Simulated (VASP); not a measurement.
# Which magnetic order does GaCo take?, part 4 of 5

Is GaCo a ferromagnet or an antiferromagnet at this level? The start is a cell from a database of measured crystal structures.

VASP 6.6.1, plane waves and PAW; the level of theory is named at each step.

Still holding for the runs below: The magnetic state follows from one typed start and may not be the lowest. The k-mesh is coarse for a metal.

So far, largest spin moment in the PAW sphere (μB): step 2 (relax in the ferromagnetic state) 0.316. The relaxed cell has a = 2.826 Å (conventional setting).

## 4. Magnetic order, start order AFM 1, signs +--+-++-

This step: SCAN, spin-polarised, from moments of both signs; plane waves and PAW (Ga, Co) (VASP 6.6.1).

File INCAR:

```
SYSTEM = GaCo
PREC = Accurate
ENCUT = 350
EDIFF = 1E-06
NELM = 150
ISMEAR = 1
SIGMA = 0.05
LREAL = .FALSE.
ALGO = Normal
METAGGA = SCAN
LASPH = .TRUE.
NBANDS = 76
ISPIN = 2
MAGMOM = 0 0 0 0 0 0 0 0 2 -2 -2 2 -2 2 2 -2
LMAXMIX = 4
LORBIT = 11
LWAVE = .FALSE.
LCHARG = .TRUE.
KPAR = 2
AMIX = 0.2
BMIX = 1E-04
AMIX_MAG = 0.8
BMIX_MAG = 1E-04
```

File POSCAR:

```
GaCo
1.0
    5.6527840663      0.0000000000      0.0000000000
    0.0000000000      5.6527840663      0.0000000000
    0.0000000000      0.0000000000      5.6527840663
Ga Co
8 8
Direct
    0.2500000000      0.2500000000      0.2500000000
    0.2500000000      0.2500000000      0.7500000000
    0.2500000000      0.7500000000      0.2500000000
    0.2500000000      0.7500000000      0.7500000000
    0.7500000000      0.2500000000      0.2500000000
    0.7500000000      0.2500000000      0.7500000000
    0.7500000000      0.7500000000      0.2500000000
    0.7500000000      0.7500000000      0.7500000000
    0.0000000000      0.0000000000      0.0000000000
    0.0000000000      0.0000000000      0.5000000000
    0.0000000000      0.5000000000      0.0000000000
    0.0000000000      0.5000000000      0.5000000000
    0.5000000000      0.0000000000      0.0000000000
    0.5000000000      0.0000000000      0.5000000000
    0.5000000000      0.5000000000      0.0000000000
    0.5000000000      0.5000000000      0.5000000000
```

File KPOINTS:

```
Automatic mesh
0
Gamma
3 3 3
0 0 0
```

The projector-augmented-wave data sets are Ga and Co (PBE family, release 64).

Started as:

```
mpirun -np 2 vasp_std
```

The log of the run:

```text
[... set-up lines as in an earlier step ...]
 entering main loop
       N       E                     dE             d eps       ncg     rms          rms(c)
DAV:   1     0.445580462430E+03    0.44558E+03   -0.30343E+04  1216   0.110E+03
DAV:   2    -0.222869670139E+03   -0.66845E+03   -0.62314E+03  1216   0.294E+02
DAV:   3    -0.285076651374E+03   -0.62207E+02   -0.55467E+02  1348   0.109E+02
DAV:   4    -0.286945129010E+03   -0.18685E+01   -0.18425E+01  1368   0.199E+01
DAV:   5    -0.287002846942E+03   -0.57718E-01   -0.57683E-01  1788   0.254E+00    0.355E+01
DAV:   6    -0.272354154321E+03    0.14649E+02   -0.60246E+01  1488   0.741E+01    0.189E+01
DAV:   7    -0.272147314866E+03    0.20684E+00   -0.56529E+00  1540   0.261E+01    0.125E+01
DAV:   8    -0.272476822061E+03   -0.32951E+00   -0.11440E+00  1900   0.110E+01    0.594E+00
DAV:   9    -0.272443955578E+03    0.32866E-01   -0.38709E-01  1728   0.430E+00    0.294E+00
DAV:  10    -0.272514541914E+03   -0.70586E-01   -0.11032E-01  1804   0.384E+00    0.934E-01
DAV:  11    -0.272529178461E+03   -0.14637E-01   -0.35528E-02  1344   0.112E+00    0.585E-01
DAV:  12    -0.272543956938E+03   -0.14778E-01   -0.83605E-03  1820   0.100E+00    0.403E-01
DAV:  13    -0.272541693416E+03    0.22635E-02   -0.19375E-03  1696   0.336E-01    0.269E-01
DAV:  14    -0.272543218591E+03   -0.15252E-02   -0.24448E-03  1744   0.638E-01    0.146E-01
DAV:  15    -0.272543627344E+03   -0.40875E-03   -0.58009E-04  1784   0.226E-01    0.886E-02
DAV:  16    -0.272544446179E+03   -0.81883E-03   -0.21787E-04  1944   0.214E-01    0.444E-02
DAV:  17    -0.272545353297E+03   -0.90712E-03   -0.37509E-04  1936   0.270E-01    0.269E-02
DAV:  18    -0.272545796577E+03   -0.44328E-03   -0.34901E-04  1904   0.243E-01    0.279E-02
DAV:  19    -0.272545860750E+03   -0.64173E-04   -0.11568E-04  1728   0.692E-02    0.104E-02
DAV:  20    -0.272545924854E+03   -0.64104E-04   -0.13650E-05  1420   0.256E-02    0.590E-03
DAV:  21    -0.272545962926E+03   -0.38071E-04   -0.48491E-06  1248   0.191E-02    0.598E-03
DAV:  22    -0.272545990379E+03   -0.27454E-04   -0.31374E-06  1096   0.114E-02    0.934E-03
DAV:  23    -0.272545968313E+03    0.22067E-04   -0.22348E-06   928   0.168E-02    0.510E-03
DAV:  24    -0.272545961701E+03    0.66120E-05   -0.88490E-07   708   0.636E-03    0.231E-03
DAV:  25    -0.272545961353E+03    0.34754E-06   -0.25945E-07   704   0.322E-03
   1 F= -.27254596E+03 E0= -.27254491E+03  d E =-.314552E-02  mag=     0.0000
```

It took 3.2 min on 2 MPI ranks of AMD EPYC 9R45, shared host; peak memory 0.48 GiB; 5.8 min of CPU time.

Parts of OUTCAR (step 4):

```text
The static configuration has the point symmetry O_h .

 Found      4 irreducible k-points:

   NELECT =      96.0000    total number of electrons

 E-fermi :   8.0707

 spin component 1
 k-point     1 :       0.0000    0.0000    0.0000
  band No.  band energies     occupation
    ...
     46       7.8566      1.00000
     47       7.8570      1.00000
     48       7.8573      1.00000
     49       7.8938      1.00000
     50       7.8945      1.00000
     51       8.2265     -0.00005
     52       8.2265     -0.00005
     53       8.2270     -0.00005
     54       9.5181      0.00000
     55      10.5761      0.00000
    ...

 k-point     2 :       0.3333    0.0000    0.0000
  band No.  band energies     occupation
    ...
     46       7.3380      1.00000
     47       7.8657      1.00000
     48       7.8842      1.00000
     49       8.0487      0.83454
     50       8.0489      0.83289
     51       8.2287     -0.00004
     52       8.2287     -0.00004
     53       8.4809     -0.00000
     54       9.4539      0.00000
     55       9.4540      0.00000
    ...

 k-point     3 :       0.3333    0.3333    0.0000
  band No.  band energies     occupation
    ...
     43       6.8162      1.00000
     44       6.9072      1.00000
     45       6.9930      1.00000
     46       7.0335      1.00000
     47       7.0336      1.00000
     48       8.2155     -0.00016
     49       8.2157     -0.00016
     50       8.2471     -0.00000
     51       8.3399     -0.00000
     52       8.5633     -0.00000
    ...

 k-point     4 :       0.3333    0.3333    0.3333
  band No.  band energies     occupation
    ...
     45       6.6748      1.00000
     46       6.7320      1.00000
     47       6.8556      1.00000
     48       6.8561      1.00000
     49       9.0146     -0.00000
     50       9.0147     -0.00000
     51       9.0150     -0.00000
     52       9.1876      0.00000
     53       9.1877      0.00000
     54       9.1878      0.00000
    ...

  Total        0.1520240      0.1520240      0.1520240     -0.0000000     -0.0000000     -0.0000000
  in kB        1.3484520      1.3484520      1.3484520     -0.0000000     -0.0000000     -0.0000000
  external PRESSURE =       1.3484520 kB  Pullay stress =       0.0000000 kB

 POSITION                                       TOTAL-FORCE (eV/Angst)
 -----------------------------------------------------------------------------------
      1.41320      1.41320      1.41320         0.000000     -0.000000      0.000000
      1.41320      1.41320      4.23959         0.000000     -0.000000      0.000000
      1.41320      4.23959      1.41320         0.000000      0.000000      0.000000
      1.41320      4.23959      4.23959         0.000000     -0.000000      0.000000
      4.23959      1.41320      1.41320        -0.000000     -0.000000      0.000000
      4.23959      1.41320      4.23959        -0.000000      0.000000      0.000000
      4.23959      4.23959      1.41320         0.000000     -0.000000      0.000000
      4.23959      4.23959      4.23959        -0.000000      0.000000      0.000000
      0.00000      0.00000      0.00000         0.000000     -0.000000      0.000000
      0.00000      0.00000      2.82639         0.000000     -0.000000     -0.000000
      0.00000      2.82639      0.00000        -0.000000      0.000000      0.000000
      0.00000      2.82639      2.82639         0.000000      0.000000     -0.000000
      2.82639      0.00000      0.00000         0.000000     -0.000000     -0.000000
      2.82639      0.00000      2.82639         0.000000      0.000000     -0.000000
      2.82639      2.82639      0.00000        -0.000000     -0.000000     -0.000000
      2.82639      2.82639      2.82639        -0.000000     -0.000000     -0.000000
 -----------------------------------------------------------------------------------
    total drift:                                0.000000      0.000000     -0.000000

  FREE ENERGIE OF THE ION-ELECTRON SYSTEM (eV)
  ---------------------------------------------------
  free  energy   TOTEN  =      -272.5459613532 eV

  energy  without entropy=     -272.5428158362  energy(sigma->0) =     -272.54491285

 total charge
# of ion       s       p       d       tot
------------------------------------------
    1        1.072   1.477   0.278   2.828
    2        1.072   1.477   0.278   2.828
    3        1.072   1.477   0.278   2.828
    4        1.072   1.477   0.278   2.828
    5        1.072   1.477   0.278   2.828
    6        1.072   1.477   0.278   2.828
    7        1.072   1.477   0.278   2.828
    8        1.072   1.477   0.278   2.828
    9        0.416   0.522   7.510   8.447
   10        0.416   0.522   7.510   8.447
   11        0.416   0.522   7.510   8.447
   12        0.416   0.522   7.510   8.447
   13        0.416   0.522   7.510   8.447
   14        0.416   0.522   7.510   8.447
   15        0.416   0.522   7.510   8.447
   16        0.416   0.522   7.510   8.447
--------------------------------------------------
tot         11.901  15.995  62.304  90.201

 magnetization (x)
# of ion       s       p       d       tot
------------------------------------------
    1        0.000   0.000   0.000   0.000
    2        0.000   0.000   0.000   0.000
    3        0.000   0.000   0.000   0.000
    4        0.000   0.000   0.000   0.000
    5        0.000   0.000   0.000   0.000
    6        0.000   0.000   0.000   0.000
    7        0.000   0.000   0.000   0.000
    8        0.000   0.000   0.000   0.000
    9        0.005   0.013   0.181   0.198
   10       -0.005  -0.013  -0.181  -0.198
   11       -0.005  -0.013  -0.181  -0.198
   12        0.005   0.013   0.181   0.198
   13       -0.005  -0.013  -0.181  -0.198
   14        0.005   0.013   0.181   0.198
   15        0.005   0.013   0.181   0.198
   16       -0.005  -0.013  -0.181  -0.198
--------------------------------------------------
tot          0.000   0.000   0.000   0.000

[... 8 parts as in an earlier step ...]

[... 3 further parts left out ...]
```

Numbers from this step:

```
electronic steps        : 25
free energy (TOTEN)     : -272.5460 eV
energy at zero smearing : -272.5449 eV
Fermi energy            : 8.071 eV
```

Spin moment in the PAW sphere by atom:

```csv
atom,spin moment in the PAW sphere (μB)
Ga1,0.000
Ga2,0.000
Ga3,0.000
Ga4,0.000
Ga5,0.000
Ga6,0.000
Ga7,0.000
Ga8,0.000
Co9,0.198
Co10,-0.198
Co11,-0.198
Co12,0.198
Co13,-0.198
Co14,0.198
Co15,0.198
Co16,-0.198
```

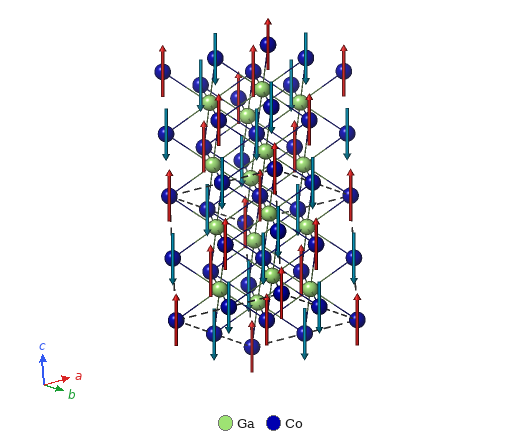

Spin moment in the PAW sphere as arrows, the longest 0.198 μB. Up and down stand for the sign. Arrows give size and sign along the axis of quantisation, drawn up and down the page. The two directions have two colours. 1×1×2 cells are drawn. Some periodic images of atoms are drawn too.

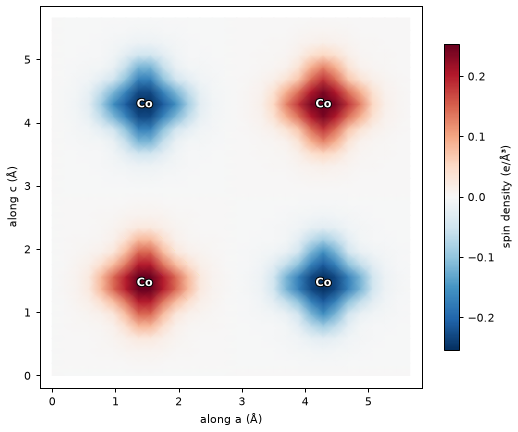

Spin density in the ac plane at fractional y = 0.000, with atoms of Co within 0.2 Å of it. The map starts off the cell's origin, so that atoms lie inside it.

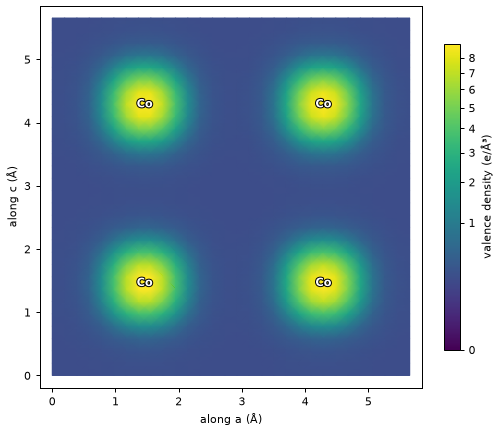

Valence density in the ac plane at fractional y = 0.000, with atoms of Co within 0.2 Å of it. It is the smooth field of the valence electrons, not physical close to the nuclei. The map starts off the cell's origin, so that atoms lie inside it. The colour scale is stretched toward low values.

The largest moment at the end is 0.20 μB, and the moments of the cell sum to 0.00 μB.

## 5. Magnetic order, start order AFM 2, signs ++----++

INCAR: that of step 4 with these lines changed.

```diff
@@ -13,3 +13,3 @@
 ISPIN = 2
-MAGMOM = 0 0 0 0 0 0 0 0 2 -2 -2 2 -2 2 2 -2
+MAGMOM = 0 0 0 0 0 0 0 0 2 2 -2 -2 -2 -2 2 2
 LMAXMIX = 4
@@ -17,3 +17,3 @@
 LWAVE = .FALSE.
-LCHARG = .TRUE.
+LCHARG = .FALSE.
 KPAR = 2
```

POSCAR is that of step 4.

KPOINTS is that of step 4.

Started as:

```
mpirun -np 2 vasp_std
```

The log of the run:

```text
[... set-up lines as in an earlier step ...]
 entering main loop
       N       E                     dE             d eps       ncg     rms          rms(c)
DAV:   1     0.451949702239E+03    0.45195E+03   -0.30081E+04  1824   0.109E+03
DAV:   2    -0.222521678435E+03   -0.67447E+03   -0.62721E+03  1824   0.295E+02
DAV:   3    -0.285997018792E+03   -0.63475E+02   -0.56270E+02  2016   0.110E+02
DAV:   4    -0.287887592552E+03   -0.18906E+01   -0.18672E+01  2052   0.200E+01
[...]
DAV:  24    -0.272864665056E+03   -0.11618E-05   -0.16564E-08  1056   0.718E-04    0.330E-04
DAV:  25    -0.272864666103E+03   -0.10464E-05   -0.11895E-08  1056   0.796E-04    0.274E-04
DAV:  26    -0.272864666330E+03   -0.22708E-06   -0.57050E-09  1056   0.502E-04
   1 F= -.27286467E+03 E0= -.27286446E+03  d E =-.615543E-03  mag=     0.0000
```

The job ended after 3.7 min (2 MPI ranks; peak memory 0.52 GiB).

From OUTCAR (step 5):

```text
  Total       -0.0171704     -0.0171704      8.7536874      0.0000000      0.0000000      0.0000000
  in kB       -0.1523013     -0.1523013     77.6451667      0.0000000      0.0000000      0.0000000
  external PRESSURE =      25.7801880 kB  Pullay stress =       0.0000000 kB

 POSITION                                       TOTAL-FORCE (eV/Angst)
 -----------------------------------------------------------------------------------
      1.41320      1.41320      1.41320        -0.000000      0.000000     -0.000000
      1.41320      1.41320      4.23959         0.000000      0.000000      0.000000
      1.41320      4.23959      1.41320         0.000000      0.000000     -0.000000
      1.41320      4.23959      4.23959        -0.000000     -0.000000      0.000000
      4.23959      1.41320      1.41320         0.000000     -0.000000     -0.000000
      4.23959      1.41320      4.23959        -0.000000     -0.000000      0.000000
      4.23959      4.23959      1.41320        -0.000000     -0.000000     -0.000000
      4.23959      4.23959      4.23959         0.000000     -0.000000     -0.000000
      0.00000      0.00000      0.00000         0.000000     -0.000000     -0.000000
      0.00000      0.00000      2.82639        -0.000000     -0.000000      0.000000
      0.00000      2.82639      0.00000        -0.000000     -0.000000      0.000000
      0.00000      2.82639      2.82639         0.000000      0.000000      0.000000
      2.82639      0.00000      0.00000         0.000000      0.000000     -0.000000
      2.82639      0.00000      2.82639        -0.000000      0.000000     -0.000000
      2.82639      2.82639      0.00000         0.000000      0.000000     -0.000000
      2.82639      2.82639      2.82639        -0.000000      0.000000      0.000000
 -----------------------------------------------------------------------------------
    total drift:                                0.000000      0.000000     -0.000000

  FREE ENERGIE OF THE ION-ELECTRON SYSTEM (eV)
  ---------------------------------------------------
  free  energy   TOTEN  =      -272.8646663297 eV

  energy  without entropy=     -272.8640507867  energy(sigma->0) =     -272.86446115

 magnetization (x)
# of ion       s       p       d       tot
------------------------------------------
    1        0.000   0.000   0.000   0.000
    2        0.000   0.000   0.000   0.000
    3        0.000   0.000   0.000   0.000
    4        0.000   0.000   0.000   0.000
    5        0.000   0.000   0.000   0.000
    6        0.000   0.000   0.000   0.000
    7        0.000   0.000   0.000   0.000
    8        0.000   0.000   0.000   0.000
    9        0.012   0.007   0.707   0.726
   10        0.012   0.007   0.707   0.726
   11       -0.012  -0.007  -0.707  -0.726
   12       -0.012  -0.007  -0.707  -0.726
   13       -0.012  -0.007  -0.707  -0.726
[...]
--------------------------------------------------
tot          0.000   0.000   0.000   0.000

[... 1 part as in an earlier step ...]

[... 2 further parts left out ...]
[key lines of the parts left out:]
E-fermi :   8.0900
```

Spin moment in the PAW sphere by atom:

```csv
atom,spin moment in the PAW sphere (μB)
Ga1,0.000
Ga2,0.000
Ga3,0.000
Ga4,0.000
Ga5,0.000
Ga6,0.000
Ga7,0.000
Ga8,0.000
Co9,0.726
Co10,0.726
Co11,-0.726
Co12,-0.726
Co13,-0.726
Co14,-0.726
Co15,0.726
Co16,0.726
```

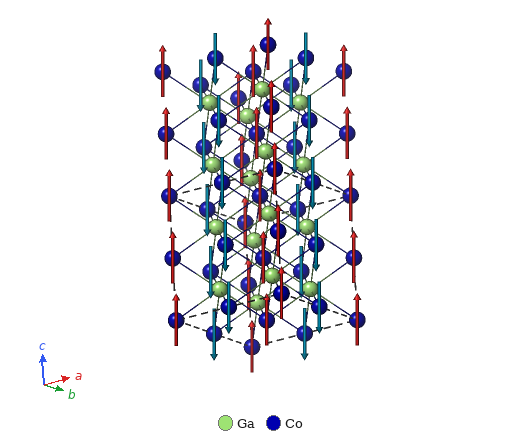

Spin moment in the PAW sphere as arrows, the longest 0.726 μB. Up and down stand for the sign. Arrows give size and sign along the axis of quantisation, drawn up and down the page. The two directions have two colours. 1×1×2 cells are drawn. Some periodic images of atoms are drawn too.

The largest moment at the end is 0.73 μB, and the moments of the cell sum to 0.00 μB.

## 6. Magnetic order, start order AFM 3, signs ++++----

INCAR: that of step 5 with these lines changed.

```diff
@@ -13,3 +13,3 @@
 ISPIN = 2
-MAGMOM = 0 0 0 0 0 0 0 0 2 2 -2 -2 -2 -2 2 2
+MAGMOM = 0 0 0 0 0 0 0 0 2 2 2 2 -2 -2 -2 -2
 LMAXMIX = 4
```

POSCAR is that of step 5.

KPOINTS is that of step 5.

Started as:

```
mpirun -np 2 vasp_std
```

The log of the run:

```text
[... set-up lines as in an earlier step ...]
 entering main loop
       N       E                     dE             d eps       ncg     rms          rms(c)
DAV:   1     0.450047669532E+03    0.45005E+03   -0.30129E+04  1824   0.109E+03
DAV:   2    -0.223093803709E+03   -0.67314E+03   -0.62660E+03  1828   0.296E+02
DAV:   3    -0.285345119688E+03   -0.62251E+02   -0.55674E+02  1996   0.110E+02
DAV:   4    -0.287223874723E+03   -0.18788E+01   -0.18524E+01  2100   0.199E+01
[...]
DAV:  20    -0.272964690613E+03    0.32888E-04   -0.64159E-07  1056   0.536E-03    0.975E-04
DAV:  21    -0.272964680093E+03    0.10520E-04   -0.32752E-07  1056   0.264E-03    0.665E-04
DAV:  22    -0.272964679573E+03    0.51951E-06   -0.49349E-08  1056   0.169E-03
   1 F= -.27296468E+03 E0= -.27296406E+03  d E =-.186566E-02  mag=     0.0000
```

Wall time 3.2 min (2 MPI ranks); peak memory 0.52 GiB; 6 min of CPU time.

From OUTCAR (step 6):

```text
  Total       -1.8633927      3.1499526      3.1499526     -0.0000000      0.0000000      0.0000000
  in kB      -16.5282846     27.9400648     27.9400648     -0.0000000      0.0000000      0.0000000
  external PRESSURE =      13.1172817 kB  Pullay stress =       0.0000000 kB

 POSITION                                       TOTAL-FORCE (eV/Angst)
 -----------------------------------------------------------------------------------
      1.41320      1.41320      1.41320        -0.000000     -0.000000      0.000000
      1.41320      1.41320      4.23959        -0.000000      0.000000      0.000000
      1.41320      4.23959      1.41320        -0.000000      0.000000      0.000000
      1.41320      4.23959      4.23959        -0.000000      0.000000      0.000000
      4.23959      1.41320      1.41320        -0.000000     -0.000000      0.000000
      4.23959      1.41320      4.23959        -0.000000     -0.000000      0.000000
      4.23959      4.23959      1.41320        -0.000000     -0.000000      0.000000
      4.23959      4.23959      4.23959        -0.000000      0.000000      0.000000
      0.00000      0.00000      0.00000         0.000000      0.000000     -0.000000
      0.00000      0.00000      2.82639         0.000000      0.000000      0.000000
      0.00000      2.82639      0.00000        -0.000000     -0.000000     -0.000000
      0.00000      2.82639      2.82639         0.000000     -0.000000     -0.000000
      2.82639      0.00000      0.00000        -0.000000     -0.000000     -0.000000
      2.82639      0.00000      2.82639        -0.000000      0.000000     -0.000000
      2.82639      2.82639      0.00000         0.000000     -0.000000     -0.000000
      2.82639      2.82639      2.82639         0.000000      0.000000     -0.000000
 -----------------------------------------------------------------------------------
    total drift:                                0.000000      0.000000     -0.000000

  FREE ENERGIE OF THE ION-ELECTRON SYSTEM (eV)
  ---------------------------------------------------
  free  energy   TOTEN  =      -272.9646795731 eV

  energy  without entropy=     -272.9628139165  energy(sigma->0) =     -272.96405769

 magnetization (x)
# of ion       s       p       d       tot
------------------------------------------
    1        0.000   0.000   0.000   0.000
    2        0.000   0.000   0.000   0.000
    3        0.000   0.000   0.000   0.000
    4        0.000   0.000   0.000   0.000
    5        0.000   0.000   0.000   0.000
    6        0.000   0.000   0.000   0.000
    7        0.000   0.000   0.000   0.000
    8        0.000   0.000   0.000   0.000
    9        0.000  -0.013   0.629   0.616
   10        0.000  -0.013   0.629   0.616
   11        0.000  -0.013   0.629   0.616
   12        0.000  -0.013   0.629   0.616
   13       -0.000   0.013  -0.629  -0.616
[...]
--------------------------------------------------
tot          0.000   0.000   0.000   0.000

[... 2 parts as in an earlier step ...]

[... 1 further part left out ...]
[key lines of the parts left out:]
E-fermi :   7.8437
```

The largest moment at the end is 0.62 μB, and the moments of the cell sum to 0.00 μB.

[end of part 4 of 5]

[Lines on the potential files, build, host, timing and source positions are cut from VASP's logs without a mark.]

[Logs are printed without paths, hosts, clocks, repeated set-up lines and the standing remarks that a program may print on its own settings, such as how far it seeks lower states.]

[Hosts, paths, dates, database ids (printed as entryN), source tags and the programs' standing remarks are cut or masked in the printed files.]

[Runs that stopped without an error message from VASP are left out.]

[In band tables of VASP the shares of atoms and orbitals are scaled to a sum of 1 inside the atoms' spheres.]
